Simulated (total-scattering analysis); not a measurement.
# Simulated diffraction from disordered 88SiO₂–12ZrO₂ (mol %)

The sample is disordered 88SiO₂–12ZrO₂ (mol %) at 1500 K, 999 atoms in a periodic box. The method: classical molecular dynamics, Morse and Coulomb pair potential with partial charges (Pedone, Malavasi, Menziani, Cormack and Segre, J. Phys. Chem. B 110, 11780 (2006)). The density is 2.65 g/cm³. All curves are averages over 8.0 ps. How it was made: 999 atoms placed at random at 2.54 g/cm³, melted at 4000 K for 8 ps, cooled at 150 K/ps.

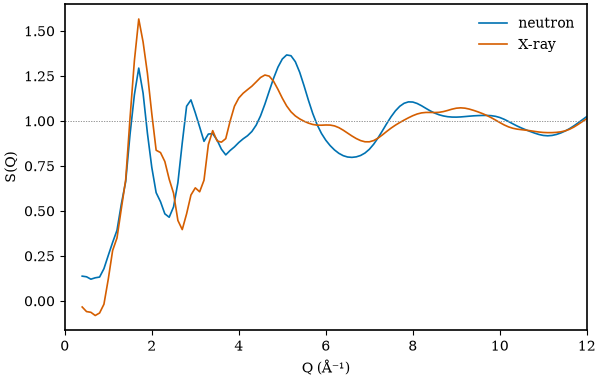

The X-ray curve is highest at Q = 1.71 Å⁻¹ (S ≈ 1.6), the neutron curve at 5.13 Å⁻¹ (S ≈ 1.4). The two differ because they weigh the pairs of atoms differently: Si–Si counts for 14 % with X-rays (at Q = 0, by the numbers of electrons) and 5 % with neutrons, O–O for 23 % and 52 %. A peak at 1.71 Å⁻¹, the first clear one of the X-ray curve, means a repeat length of 2π/1.71 = 3.67 Å. S(Q) may fall below zero in this (Faber–Ziman) form, because a smooth part from the difference between the atoms, ⟨f²⟩ − ⟨f⟩², is taken off first.

| pair | share for X-rays at Q = 0 (%) | share for neutrons (%) |
| --- | --- | --- |
| O–O | 23.3 | 51.9 |
| Si–O | 35.9 | 32.6 |
| Zr–O | 14.0 | 7.7 |
| Si–Si | 13.8 | 5.1 |
| Zr–Si | 10.8 | 2.4 |
| Zr–Zr | 2.1 | 0.3 |

Measured cost: 3.5 min on 1 thread of Arm Neoverse V1, shared host (LAMMPS, dynamics of 36948 steps in all, Zr40Si293O666, 999 atoms).
